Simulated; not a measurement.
# Counting the atoms in a cell of InRh

InRh, cubic, space group Pm3̄m (No. 221); a = 3.189 Å. Cell and atoms were relaxed with PBEsol.

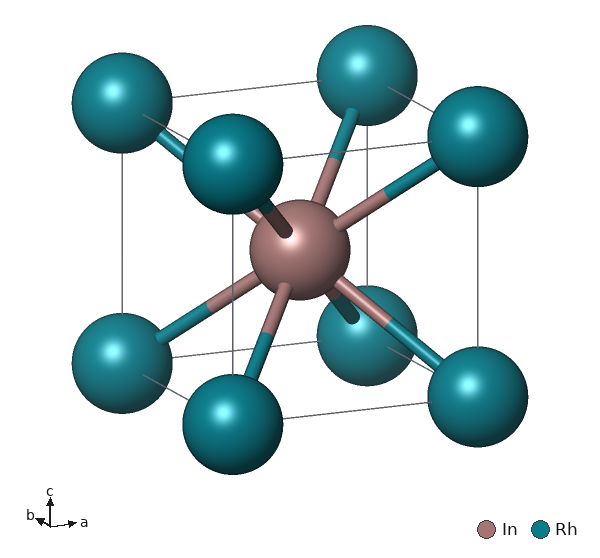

The picture shows more atoms than one cell owns: a corner is shared by eight cells, an edge by four and a face by two. That gives:

| element | place | drawn | share of each | atoms |
| --- | --- | --- | --- | --- |
| In | inside | 1 | 1 | 1 |
| Rh | at a corner | 8 | 1/8 | 1 |

So the cell holds 1 In and 1 Rh, which is one formula unit of InRh.

Its volume is 32.43 Å³ and the atoms in it weigh 217.72 u, so the density is 217.72 × 1.6605 / 32.43 = 11.15 g/cm³.

Measured cost: 6.5 s on 4 threads of Arm Neoverse V1, shared host (cell relaxation, PBEsol, InRh, 2 atoms, k-mesh 16×16×16, cutoff 420 eV).
